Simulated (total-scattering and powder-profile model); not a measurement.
# How far must one measure? G(r) of Cs₂InSbBr₆ and the range of Q

Cs₂InSbBr₆ in the cubic space group Fm3̄m, with a = 11.835 Å (computed by DFT). G(r) was computed from the structure for neutrons, with the data cut at Q = 8 and 25 Å⁻¹.

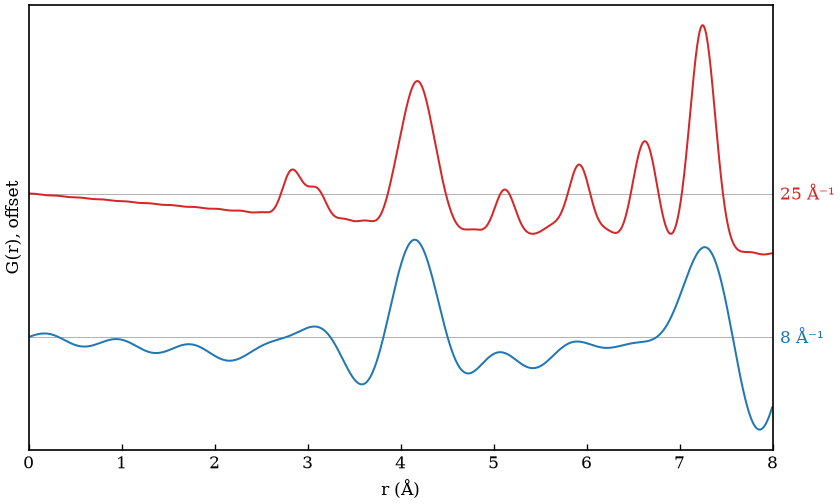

Two distances can be told apart only if they differ by about π/Q_max, which is 0.39 Å at 8 Å⁻¹ and 0.13 Å at 25 Å⁻¹. Sb–Br at 2.83 Å and In–Br at 3.08 Å, two peaks with the longest range of data, run together with the shortest. Thermal motion sets another limit: the pairs at the first distance alone give a peak about 0.22 Å wide, however far the data go. The cut also leaves ripples around every peak, with a period of about 2π/Q_max, 0.79 Å in the lowest curve. They are no distances, though they look like small peaks. The structure is taken as given: this run doesn't tell whether it is the form that the compound takes at room conditions.
